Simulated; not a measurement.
# How the atoms sit in Na₂CdCl₄

Na₂CdCl₄ in the orthorhombic space group Pbam, a = 7.005 Å, b = 11.974 Å and c = 3.930 Å. The picture shows the structure after relaxing cell and atoms with r²SCAN.

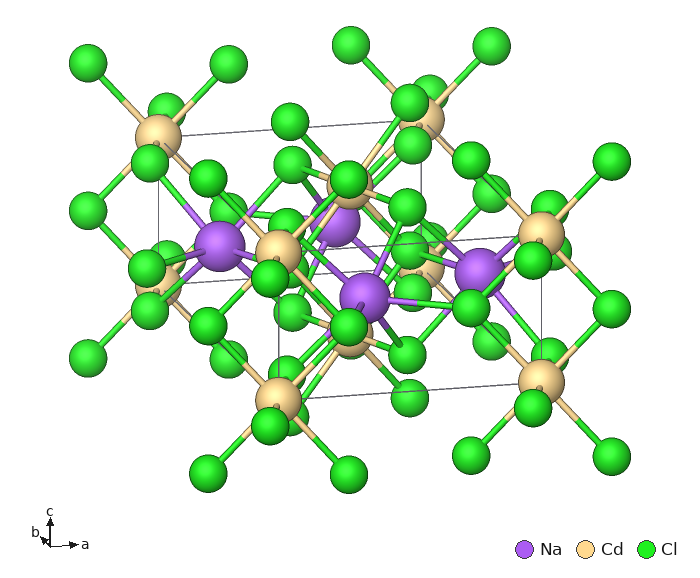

Thin lines mark the conventional cell. Atoms beyond the cell are drawn where they complete the neighbours of those inside.

Around each Na lie six Cl, at the corners of a trigonal prism, 2.82–2.93 Å away. Each Cd has six Cl neighbours, 2.59–2.67 Å away, at the corners of an octahedron. The NaCl₆ trigonal prisms share edges and corners with one another. The CdCl₆ octahedra share edges with one another. Taken together, the bonds run through the whole crystal in three dimensions.

With 2 formula units in a cell of 329.7 Å³ the density is 3.02 g/cm³. The structure is taken as given: this run doesn't tell whether it is the form that the compound takes at room conditions.

Run time: 75 s on 4 threads of Arm Neoverse V2, shared host (cell relaxation, r2SCAN, Na2CdCl4, 14 atoms, k-mesh 4×3×7, cutoff 500 eV).
